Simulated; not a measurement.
**Run report: Pd₄CO, geometry relaxation (part 1 of 2)**

Pd₄CO (slab, 6 atoms in the cell), computed with DFT RPBE, scalar-relativistic, plane waves, PAW, no spin polarisation.

The structure derives from an entry of the Crystallography Open Database. The input holds or restrains some coordinates. Forces given for the steps count only the free coordinates. Figures and captions count atoms from 1; the log counts them from 0 in places.

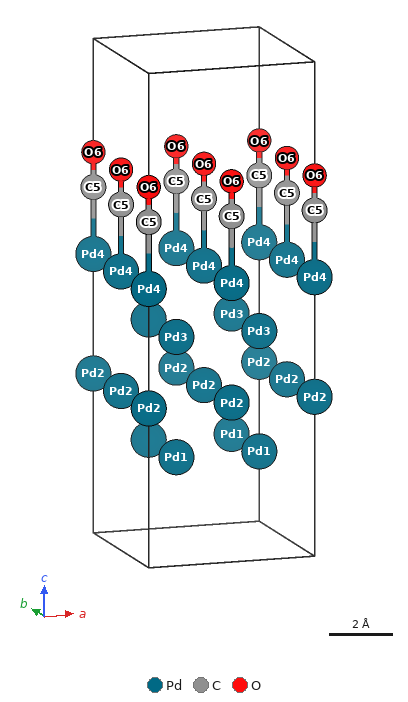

Figure 1. The structure as given in the input (ball-and-stick view of the 2 × 2 repeat of the cell, with the vacuum cut short, seen slightly off an axis; atoms are numbered from 1 in the order of the input). An atom can appear more than once, as a periodic image.

**The input**
```yaml
crystal:
  lattice:
    - [2.81391363, 0.0, 0.0]
    - [0.0, 2.81391363, 0.0]
    - [0.0, 0.0, 26.1192122282]
  atoms:
    - { symbol: Pd, position: [0.5, 0.5, 0.3254309481] }
    - { symbol: Pd, position: [0.0, 0.0, 0.4016100224] }
    - { symbol: Pd, position: [0.5, 0.5, 0.477093694] }
    - { symbol: Pd, position: [0.0, 0.0, 0.5523235135] }
    - { symbol: C, position: [0.0, 0.0, 0.6365527001] }
    - { symbol: O, position: [0.0, 0.0, 0.6805815931] }
basis:
  ecutwfc: 420
kpoints:
  mp_grid: { grid: [10, 10, 1] }
hamiltonian:
  xc: rpbe
scf:
  occupations: { method: gaussian, width: 0.1 }
output:
  forces: true
  eigenvalues: true
  write_density: true
  write_potential: true
  elf: true
  volumetric_format: npy
relax:
  adjacent_minimum: "off"
  f_tol: 0.03
  max_steps: 70
  constraints: [{ sites: [0, 1] }]
efield:
  axis: 3
  dipole_correction: true
```

Run on 1 thread of Intel Xeon @ 2.60GHz (Ice Lake), 24 GiB of memory available, shared host.

Command:
```bash
dft run input.yaml --threads 1 --pin off --max-ram 2560MiB --backend cpu --events-out ev --progress --plain --runs-dir out
```

**What the program printed**
```
Engine: dft, x86_64-unknown-linux-gnu
Pseudopotentials: kind: paw
Pseudopotential: Pd, paw, valence charge 18, recommended cutoff 420 eV (normal), Pd.paw
Pseudopotential: C, paw, valence charge 4, recommended cutoff 420 eV (normal), C.paw
Pseudopotential: O, paw, valence charge 6, recommended cutoff 420 eV (normal), O.paw
Functional definition: RPBE
  parameter kappa = 0.804
  parameter beta = 0.06672455060314922
  exchange = rpbe_x(kappa = kappa, mu = beta*pi^2/3)
  correlation = pbe_c(beta = beta)
Crystal: 6 atoms, lattice volume = 206.815 Å³
Basis set: ecut = 420 eV, 4083 PW (Γ), exchange–correlation on 40×40×360 points (8 copies of the dense FFT grid, shifted against one another)
Bands: 50, of which v1, the nominal top of the filled ones, is band 41 counted from 1 (40 counted from 0)
Symmetry: 8 space group operations
Space group: P4mm (ITA 99), of the structure as read, at distance tolerance 5.9e-5 Å
k-points: 21 of 100
Non-local potential: Pd, projectors of the file, l = 0: 2, l = 1: 2, l = 2: 2, l = 3: 1
Non-local potential: C, projectors of the file, l = 0: 2, l = 1: 2, l = 2: 1
Non-local potential: O, projectors of the file, l = 0: 2, l = 1: 2, l = 2: 1
PAW form: soft (Blöchl's): semilocal exchange-correlation on the pseudo side does not see the compensation charge
PAW frozen core: Pd, regenerated for the run's functional, and the local potential with it (the file was generated under x = pbe(κ = 0.804, μ = 0.2195149727645171), c = pbe(β = 0.06672455060314922))
PAW frozen core: C, regenerated for the run's functional, and the local potential with it (the file was generated under x = pbe(κ = 0.804, μ = 0.2195149727645171), c = pbe(β = 0.06672455060314922))
PAW frozen core: O, regenerated for the run's functional, and the local potential with it (the file was generated under x = pbe(κ = 0.804, μ = 0.2195149727645171), c = pbe(β = 0.06672455060314922))
PAW one-centre angular grid: Pd, 590 points (default); XC on 64 Gauss nodes
PAW one-centre angular grid: C, 110 points (default); XC on 64 Gauss nodes
PAW one-centre angular grid: O, 110 points (default); XC on 64 Gauss nodes
Initial density: superposition of atomic densities (neutral atoms: chi_scale 0, normalization atom), corrected by the library's trained network
Initial wavefunctions: pseudopotential atomic-orbital guess
Functional: x = rpbe, c = pbe(β = 0.06672455060314922)
SCF iter   1: F=—  HF=-28741.323844 eV  |F-HF|=—  |Δ(HF+E_count)|=         —  Δρ=1.23e-2  dr2=2.01e0  ethr=1.77e-3  p=-0.015 e·Å  D=-1.34e-2 V/Å  ΔV_dip=0.35 eV  dr2_dipole=4.99e-1  V_vac-E_F(+/−)=5.32/4.96 eV  ⟨swp⟩=8.8  Hψ=4628  notcnv=0  defer=7
efield: sawtooth ramp at fractional position 0.9530 (placed from the atoms, in the widest stretch of the axis that holds none; the zero of the levels goes with the place), width 0.1000; the density the first Hamiltonian is built on has a dipole p = -0.015 e·Å; the dipole correction subtracts the counter field D = -1.34e-2 V/Å, which shifts the + side's vacuum level by +0.35 eV against the − side's; the planar-averaged density in the ramp window peaks in size at 2.7e-5 e/Å³
preconditioner: auto → LDOS  [metal: Δε(μ)=0.014 eV  Ē_g=8.011 eV  σ=0.100 eV  W_gap=0.08  n_scr=38 (ndim 8)  ℏωp=18.3 eV  f_vac=0.548  D(μ)=10.76/eV (n_scr^D=92)  β→1.0]
SCF iter   2: F=—  HF=-28741.310776 eV  |F-HF|=—  |Δ(HF+E_count)|=   1.31e-2  Δρ=6.45e-3  dr2=2.22e-1  ethr=1.77e-3  p=-0.001 e·Å  D=-8.05e-4 V/Å  ΔV_dip=0.02 eV  dr2_dipole=6.11e-2  V_vac-E_F(+/−)=5.01/4.98 eV  ⟨swp⟩=2.1  Hψ=1326  notcnv=0  defer=66
SCF iter   3: F=—  HF=-28741.305564 eV  |F-HF|=—  |Δ(HF+E_count)|=   5.21e-3  Δρ=2.95e-3  dr2=6.87e-2  ethr=2.71e-4  p=-0.012 e·Å  D=-1.06e-2 V/Å  ΔV_dip=0.28 eV  dr2_dipole=5.65e-3  V_vac-E_F(+/−)=5.18/4.91 eV  ⟨swp⟩=2.0  Hψ=1507  notcnv=0  defer=66
SCF iter   4: F=—  HF=-28741.302321 eV  |F-HF|=—  |Δ(HF+E_count)|=   3.24e-3  Δρ=1.30e-3  dr2=5.80e-3  ethr=8.38e-5  p=-0.009 e·Å  D=-8.01e-3 V/Å  ΔV_dip=0.21 eV  dr2_dipole=1.38e-5  V_vac-E_F(+/−)=5.15/4.94 eV  ⟨swp⟩=2.1  Hψ=1307  notcnv=0  defer=66
SCF iter   5: F=—  HF=-28741.302622 eV  |F-HF|=—  |Δ(HF+E_count)|=   3.01e-4  Δρ=8.06e-4  dr2=3.27e-3  ethr=7.08e-6  p=-0.010 e·Å  D=-9.09e-3 V/Å  ΔV_dip=0.24 eV  dr2_dipole=4.27e-5  V_vac-E_F(+/−)=5.17/4.93 eV  ⟨swp⟩=1.9  Hψ=1184  notcnv=0  defer=63
SCF iter   6: F=—  HF=-28741.302700 eV  |F-HF|=—  |Δ(HF+E_count)|=   7.78e-5  Δρ=4.96e-4  dr2=1.18e-3  ethr=3.99e-6  p=-0.010 e·Å  D=-8.38e-3 V/Å  ΔV_dip=0.22 eV  dr2_dipole=1.81e-5  V_vac-E_F(+/−)=5.16/4.94 eV  ⟨swp⟩=1.3  Hψ=999  notcnv=0  defer=63
SCF iter   7: F=—  HF=-28741.302664 eV  |F-HF|=—  |Δ(HF+E_count)|=   3.55e-5  Δρ=2.56e-4  dr2=2.27e-4  ethr=1.44e-6  p=-0.010 e·Å  D=-8.56e-3 V/Å  ΔV_dip=0.22 eV  dr2_dipole=1.87e-5  V_vac-E_F(+/−)=5.17/4.95 eV  ⟨swp⟩=2.0  Hψ=1149  notcnv=0  defer=61
SCF iter   8: F=-28741.302696 eV  HF=-28741.302695 eV  |F-HF|=8.08e-7  |Δ(HF+E_count)|=   3.10e-5  Δρ=6.95e-5  dr2=1.41e-5  ethr=2.74e-8  p=-0.009 e·Å  D=-8.28e-3 V/Å  ΔV_dip=0.22 eV  dr2_dipole=2.13e-7  V_vac-E_F(+/−)=5.17/4.95 eV  ⟨swp⟩=20.8  Hψ=10283  notcnv=0
SCF 1 converged in 8 iterations: F = -28741.302696 eV  dr2 = 1.41e-5
  greatest PAW one-centre occupation: 1.000 electrons in one spin orbital (limit 2), on the Pd atom at site 0 (counted from 0), in its partial waves of l = 0
relax step   1: F+E_penalty+E_count = -28741.30269614 eV  Δ(F+E_penalty+E_count) = +0.000e0 eV  max|allowed force component| = 1.916e0 eV/Å  Δτ_max = 0.0000 Å  (8 SCF iters, dr2 threshold 2.25e-5 eV, accepted)
Initial density: handed on by an earlier stage of this run
Initial wavefunctions: those handed on with the density
iter 1 solved again at ethr=2.32e-3 eV; its pass at ethr=3.10e-3 eV (dr2=1.90e0 eV) is discarded
SCF iter   1: F=—  HF=-28741.637410 eV  |F-HF|=—  |Δ(HF+E_count)|=         —  Δρ=1.71e-2  dr2=1.54e0  ethr=2.32e-3  p=-0.009 e·Å  D=-8.28e-3 V/Å  ΔV_dip=0.22 eV  dr2_dipole=2.50e-1  V_vac-E_F(+/−)=5.14/4.93 eV  ⟨swp⟩=1.0  Hψ=3696  notcnv=0  defer=49
efield: sawtooth ramp at fractional position 0.9530 (handed on by an earlier solve), width 0.1000; the density the first Hamiltonian is built on has a dipole p = -0.009 e·Å; the dipole correction subtracts the counter field D = -8.28e-3 V/Å, which shifts the + side's vacuum level by +0.22 eV against the − side's; the planar-averaged density in the ramp window peaks in size at 5.8e-6 e/Å³
preconditioner: auto → LDOS  [metal: Δε(μ)=0.032 eV  Ē_g=8.057 eV  σ=0.100 eV  W_gap=0.18  n_scr=38 (ndim 8)  ℏωp=18.3 eV  f_vac=0.552  D(μ)=8.54/eV (n_scr^D=74)  β→1.0]
SCF iter   2: F=—  HF=-28741.587978 eV  |F-HF|=—  |Δ(HF+E_count)|=   4.94e-2  Δρ=5.12e-3  dr2=9.77e-2  ethr=1.88e-3  p=-0.025 e·Å  D=-2.22e-2 V/Å  ΔV_dip=0.58 eV  dr2_dipole=2.41e-2  V_vac-E_F(+/−)=5.52/4.94 eV  ⟨swp⟩=2.1  Hψ=1083  notcnv=0  defer=49
SCF iter   3: F=—  HF=-28741.591156 eV  |F-HF|=—  |Δ(HF+E_count)|=   3.18e-3  Δρ=3.66e-3  dr2=3.05e-2  ethr=1.19e-4  p=-0.016 e·Å  D=-1.36e-2 V/Å  ΔV_dip=0.36 eV  dr2_dipole=1.62e-5  V_vac-E_F(+/−)=5.30/4.95 eV  ⟨swp⟩=2.0  Hψ=2116  notcnv=0  defer=66
SCF iter   4: F=—  HF=-28741.586886 eV  |F-HF|=—  |Δ(HF+E_count)|=   4.27e-3  Δρ=1.26e-3  dr2=5.42e-3  ethr=3.72e-5  p=-0.020 e·Å  D=-1.77e-2 V/Å  ΔV_dip=0.46 eV  dr2_dipole=2.74e-4  V_vac-E_F(+/−)=5.40/4.94 eV  ⟨swp⟩=2.3  Hψ=1506  notcnv=0  defer=66
SCF iter   5: F=—  HF=-28741.586899 eV  |F-HF|=—  |Δ(HF+E_count)|=   1.29e-5  Δρ=4.94e-4  dr2=1.72e-3  ethr=6.61e-6  p=-0.019 e·Å  D=-1.68e-2 V/Å  ΔV_dip=0.44 eV  dr2_dipole=2.70e-5  V_vac-E_F(+/−)=5.38/4.94 eV  ⟨swp⟩=2.3  Hψ=1370  notcnv=0  defer=66
SCF iter   6: F=—  HF=-28741.587027 eV  |F-HF|=—  |Δ(HF+E_count)|=   1.27e-4  Δρ=2.47e-4  dr2=5.21e-4  ethr=2.09e-6  p=-0.019 e·Å  D=-1.69e-2 V/Å  ΔV_dip=0.44 eV  dr2_dipole=3.85e-5  V_vac-E_F(+/−)=5.38/4.94 eV  ⟨swp⟩=1.3  Hψ=1021  notcnv=0  defer=66
SCF iter   7: F=—  HF=-28741.587029 eV  |F-HF|=—  |Δ(HF+E_count)|=   1.99e-6  Δρ=1.34e-4  dr2=9.33e-5  ethr=1.22e-7  p=-0.019 e·Å  D=-1.68e-2 V/Å  ΔV_dip=0.44 eV  dr2_dipole=1.53e-5  V_vac-E_F(+/−)=5.38/4.94 eV  ⟨swp⟩=20.4  Hψ=10244  notcnv=0
SCF iter   8: F=-28741.587028 eV  HF=-28741.587031 eV  |F-HF|=3.03e-6  |Δ(HF+E_count)|=   1.91e-6  Δρ=3.90e-5  dr2=5.86e-6  ethr=1.14e-7  p=-0.019 e·Å  D=-1.69e-2 V/Å  ΔV_dip=0.44 eV  dr2_dipole=5.72e-7  V_vac-E_F(+/−)=5.38/4.94 eV  ⟨swp⟩=15.2  Hψ=9071  notcnv=0
SCF 2 converged in 8 iterations: F = -28741.587028 eV  dr2 = 5.86e-6
[... from here on the iterations of each SCF are left out, up to the last one ...]
relax step   2: F+E_penalty+E_count = -28741.58702757 eV  Δ(F+E_penalty+E_count) = -2.843e-1 eV  max|allowed force component| = 1.610e0 eV/Å  Δτ_max = 0.1468 Å  (8 SCF iters, dr2 threshold 1.00e-4 eV, accepted)
efield: sawtooth ramp at fractional position 0.9530 (handed on by an earlier solve), width 0.1000; the density the first Hamiltonian is built on has a dipole p = -0.019 e·Å; the dipole correction subtracts the counter field D = -1.69e-2 V/Å, which shifts the + side's vacuum level by +0.44 eV against the − side's; the planar-averaged density in the ramp window peaks in size at 6.7e-6 e/Å³
preconditioner: auto → LDOS  [metal: Δε(μ)=0.012 eV  Ē_g=8.400 eV  σ=0.100 eV  W_gap=0.07  n_scr=38 (ndim 8)  ℏωp=18.3 eV  f_vac=0.560  D(μ)=5.79/eV (n_scr^D=30)  β→1.0]
SCF 3 converged in 8 iterations: F = -28741.019303 eV  dr2 = 3.16e-5
relax step   3: F+E_penalty+E_count = -28741.01930250 eV  Δ(F+E_penalty+E_count) = +5.677e-1 eV  max|allowed force component| = 7.270e0 eV/Å  Δτ_max = 0.1946 Å  (8 SCF iters, dr2 threshold 1.00e-4 eV, rejected (line search))
efield: sawtooth ramp at fractional position 0.9530 (handed on by an earlier solve), width 0.1000; the density the first Hamiltonian is built on has a dipole p = -0.058 e·Å; the dipole correction subtracts the counter field D = -5.05e-2 V/Å, which shifts the + side's vacuum level by +1.32 eV against the − side's; the planar-averaged density in the ramp window peaks in size at 2.9e-6 e/Å³
preconditioner: auto → LDOS  [metal: Δε(μ)=0.019 eV  Ē_g=8.278 eV  σ=0.100 eV  W_gap=0.10  n_scr=38 (ndim 8)  ℏωp=18.3 eV  f_vac=0.554  D(μ)=9.30/eV (n_scr^D=82)  β→1.0]
SCF 4 converged in 13 iterations: F = -28741.694810 eV  dr2 = 1.11e-8
relax step   4: F+E_penalty+E_count = -28741.69480953 eV  Δ(F+E_penalty+E_count) = -1.078e-1 eV  max|allowed force component| = 3.718e-1 eV/Å  Δτ_max = 0.0927 Å  (13 SCF iters, accepted)
efield: sawtooth ramp at fractional position 0.9530 (handed on by an earlier solve), width 0.1000; the density the first Hamiltonian is built on has a dipole p = -0.030 e·Å; the dipole correction subtracts the counter field D = -2.65e-2 V/Å, which shifts the + side's vacuum level by +0.69 eV against the − side's; the planar-averaged density in the ramp window peaks in size at 1.9e-6 e/Å³
preconditioner: auto → LDOS  [metal: Δε(μ)=0.008 eV  Ē_g=8.260 eV  σ=0.100 eV  W_gap=0.04  n_scr=38 (ndim 8)  ℏωp=18.3 eV  f_vac=0.557  D(μ)=8.80/eV (n_scr^D=74)  β→1.0]
SCF 5 converged in 11 iterations: F = -28741.696265 eV  dr2 = 3.80e-9
relax step   5: F+E_penalty+E_count = -28741.69626516 eV  Δ(F+E_penalty+E_count) = -1.456e-3 eV  max|allowed force component| = 1.020e0 eV/Å  Δτ_max = 0.0518 Å  (11 SCF iters, dr2 threshold 8.64e-6 eV, accepted)
efield: sawtooth ramp at fractional position 0.9530 (handed on by an earlier solve), width 0.1000; the density the first Hamiltonian is built on has a dipole p = -0.029 e·Å; the dipole correction subtracts the counter field D = -2.55e-2 V/Å, which shifts the + side's vacuum level by +0.67 eV against the − side's; the planar-averaged density in the ramp window peaks in size at 1.7e-6 e/Å³
preconditioner: auto → LDOS  [metal: Δε(μ)=0.008 eV  Ē_g=8.230 eV  σ=0.100 eV  W_gap=0.05  n_scr=38 (ndim 8)  ℏωp=18.3 eV  f_vac=0.556  D(μ)=8.77/eV (n_scr^D=74)  β→1.0]
SCF 6 converged in 4 iterations: F = -28741.701027 eV  dr2 = 3.54e-6
  Residual-converged pass: ⟨swp⟩=1.0  Hψ=1134  notcnv=0  max |occ|·‖R‖ = 6.9e-9 eV (tolerance 1.0e-8 eV)  dr2=3.54e-6  dr2_onsite=1.47e-7  max |Δocc| = 8.5e-11
relax step   6: F+E_penalty+E_count = -28741.70102663 eV  Δ(F+E_penalty+E_count) = -4.761e-3 eV  max|allowed force component| = 3.492e-2 eV/Å  Δτ_max = 0.0075 Å  (4 SCF iters, dr2 threshold 6.51e-5 eV, accepted)
efield: sawtooth ramp at fractional position 0.9530 (handed on by an earlier solve), width 0.1000; the density the first Hamiltonian is built on has a dipole p = -0.033 e·Å; the dipole correction subtracts the counter field D = -2.89e-2 V/Å, which shifts the + side's vacuum level by +0.75 eV against the − side's; the planar-averaged density in the ramp window peaks in size at 2.0e-6 e/Å³
preconditioner: auto → LDOS  [metal: Δε(μ)=0.008 eV  Ē_g=8.237 eV  σ=0.100 eV  W_gap=0.05  n_scr=38 (ndim 8)  ℏωp=18.3 eV  f_vac=0.556  D(μ)=8.77/eV (n_scr^D=74)  β→1.0]
SCF 7 converged in 6 iterations: F = -28741.701029 eV  dr2 = 3.27e-9
relax step   7: F+E_penalty+E_count = -28741.70102941 eV  Δ(F+E_penalty+E_count) = -2.778e-6 eV  max|allowed force component| = 3.791e-2 eV/Å  Δτ_max = 0.0000 Å  (6 SCF iters, accepted)
SCF iter   1: F=—  HF=-28741.701394 eV  |F-HF|=—  |Δ(HF+E_count)|=         —  Δρ=1.71e-4  dr2=3.89e-5  ethr=1.45e-6  p=-0.033 e·Å  D=-2.89e-2 V/Å  ΔV_dip=0.76 eV  dr2_dipole=8.82e-7  V_vac-E_F(+/−)=5.70/4.94 eV  ⟨swp⟩=2.0  Hψ=1804  notcnv=0
efield: sawtooth ramp at fractional position 0.9530 (handed on by an earlier solve), width 0.1000; the density the first Hamiltonian is built on has a dipole p = -0.033 e·Å; the dipole correction subtracts the counter field D = -2.89e-2 V/Å, which shifts the + side's vacuum level by +0.76 eV against the − side's; the planar-averaged density in the ramp window peaks in size at 1.8e-6 e/Å³
preconditioner: auto → LDOS  [metal: Δε(μ)=0.008 eV  Ē_g=8.238 eV  σ=0.100 eV  W_gap=0.05  n_scr=38 (ndim 8)  ℏωp=18.3 eV  f_vac=0.556  D(μ)=8.77/eV (n_scr^D=74)  β→1.0]
SCF iter   2: F=—  HF=-28741.701038 eV  |F-HF|=—  |Δ(HF+E_count)|=   3.55e-4  Δρ=5.26e-5  dr2=2.08e-5  ethr=4.74e-8  p=-0.033 e·Å  D=-2.86e-2 V/Å  ΔV_dip=0.75 eV  dr2_dipole=5.59e-6  V_vac-E_F(+/−)=5.69/4.94 eV  ⟨swp⟩=2.0  Hψ=1701  notcnv=0
SCF iter   3: F=—  HF=-28741.701038 eV  |F-HF|=—  |Δ(HF+E_count)|=   8.86e-8  Δρ=2.42e-5  dr2=4.76e-6  ethr=2.53e-8  p=-0.033 e·Å  D=-2.88e-2 V/Å  ΔV_dip=0.75 eV  dr2_dipole=1.08e-6  V_vac-E_F(+/−)=5.69/4.94 eV  ⟨swp⟩=2.0  Hψ=1473  notcnv=0
SCF iter   4: F=—  HF=-28741.701038 eV  |F-HF|=—  |Δ(HF+E_count)|=   3.00e-8  Δρ=1.35e-5  dr2=6.43e-7  ethr=5.81e-9  p=-0.033 e·Å  D=-2.88e-2 V/Å  ΔV_dip=0.75 eV  dr2_dipole=2.64e-8  V_vac-E_F(+/−)=5.69/4.94 eV  ⟨swp⟩=2.0  Hψ=1447  notcnv=0
SCF iter   5: F=-28741.701038 eV  HF=-28741.701038 eV  |F-HF|=9.43e-8  |Δ(HF+E_count)|=   7.74e-8  Δρ=3.93e-6  dr2=9.34e-8  ethr=1.22e-10  p=-0.033 e·Å  D=-2.88e-2 V/Å  ΔV_dip=0.75 eV  dr2_dipole=8.39e-9  V_vac-E_F(+/−)=5.69/4.94 eV  ⟨swp⟩=13.1  Hψ=8432  notcnv=0
SCF 8 converged in 5 iterations: F = -28741.701038 eV  dr2 = 9.34e-8
relax step   8: F+E_penalty+E_count = -28741.70103845 eV  Δ(F+E_penalty+E_count) = -9.042e-6 eV  max|allowed force component| = 2.027e-3 eV/Å  Δτ_max = 0.0013 Å  (5 SCF iters, accepted)
```

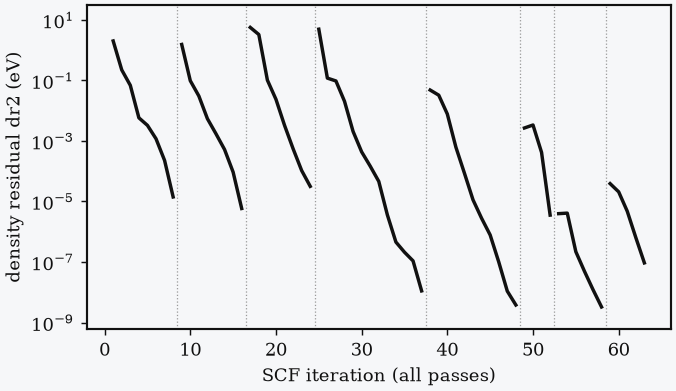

Figure 2. Convergence of the self-consistent field: density residual dr2 against the SCF iteration. The dotted lines part the SCF passes of the relaxation: geometry steps, rejected trials and re-solves on a re-selected basis. The 8 passes take 4 to 13 iterations each, 63 in all.

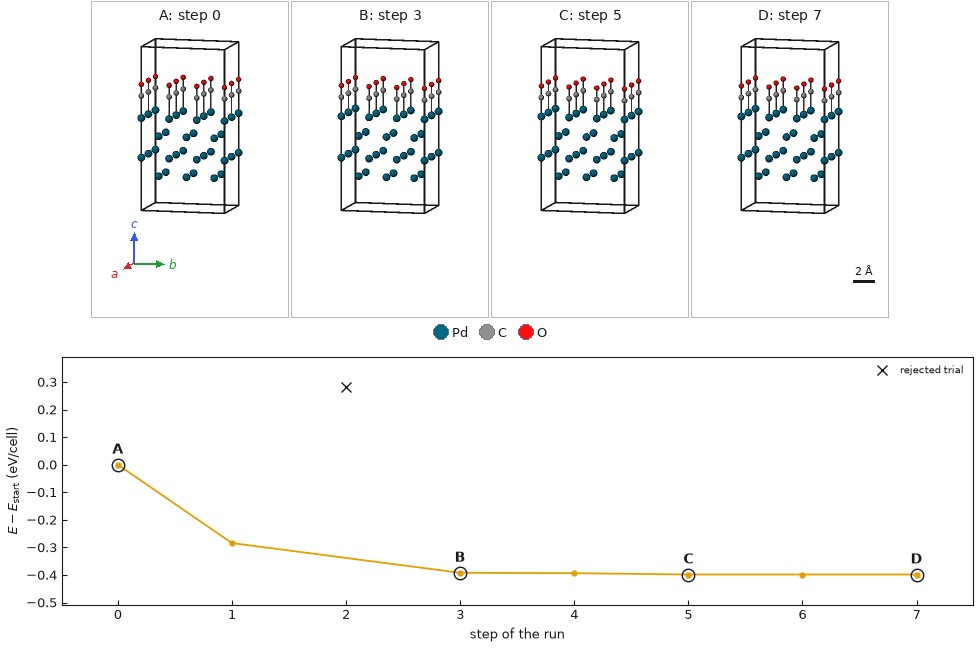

Figure 3. Frames of the restrained relaxation (ball-and-stick view of the 2 × 3 repeat of the cell, with the vacuum cut short, seen slightly off an axis) above the curves, on which the letters mark them (the first geometry is step 0 here and step 1 in the log).
